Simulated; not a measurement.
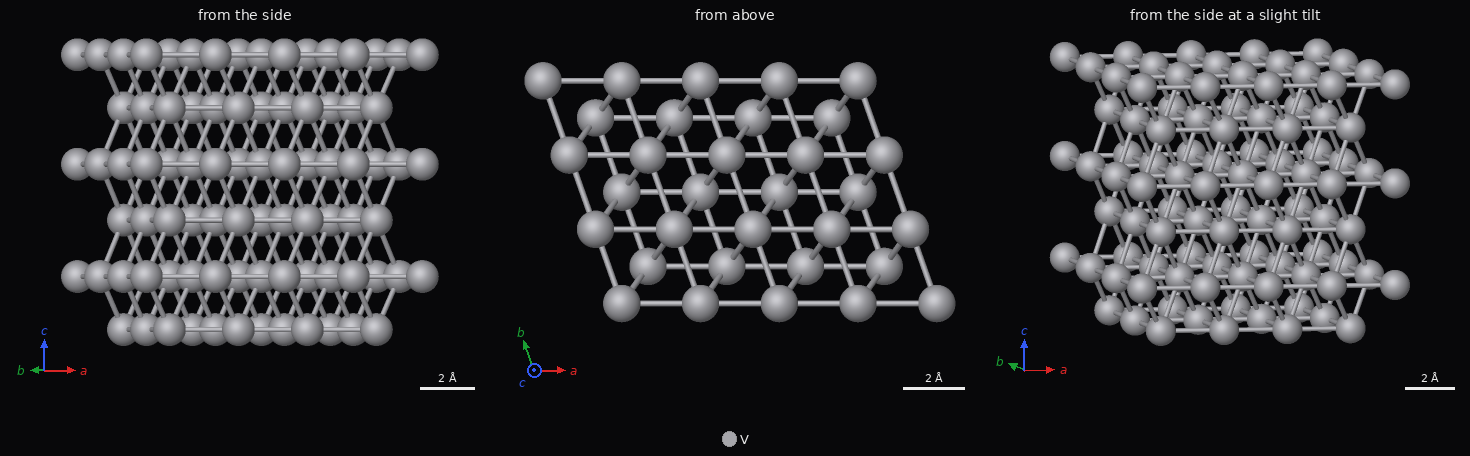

A ball-and-stick picture of a periodic slab, seen from the side, from above and from the side at a slight tilt. The surface normal points up in side views; the vacuum is left out. 4×3 cells are drawn in the plane, with atoms at the edges repeated.

The cell holds 6 V. The slab was cut from bulk V (Im-3m).

Question: Read the thickness off the scale bar.

Answer: About 10 Å from the lowest to the highest atom.

Question: What layers make up the slab, from top to bottom?

Answer: Six planes: V / V / V / V / V / V.

Question: Name the surface by its Miller indices.

Answer: (1 1 0).

Theory: DFT PBE, scalar-relativistic, plane waves, PAW. Numerical settings: wavefunction cutoff 420 eV, a 14×14×1 k-point grid, Gaussian smearing of 0.1 eV, no spin polarisation.

Question: What work functions does the calculation give?

Answer: 4.76 eV on both faces.

The model was built from a structure based on an entry of the Materials Project, from which, or from its relaxed cell, a slab was cut. The atoms were relaxed in a fixed cell with the program, DFT PBE, scalar-relativistic, plane waves, PAW.

Timing: the PBE relaxation behind this (6 atoms in its input) needed 1.8 min on 4 threads of Arm Neoverse V1, with a peak memory of 0.67 GiB. Launch command: `dft run input.yaml --threads 4 --pin off --max-ram 8192MiB --backend cpu --events-out ev --progress --plain --runs-dir out`. The host was shared, and the program was a development build.
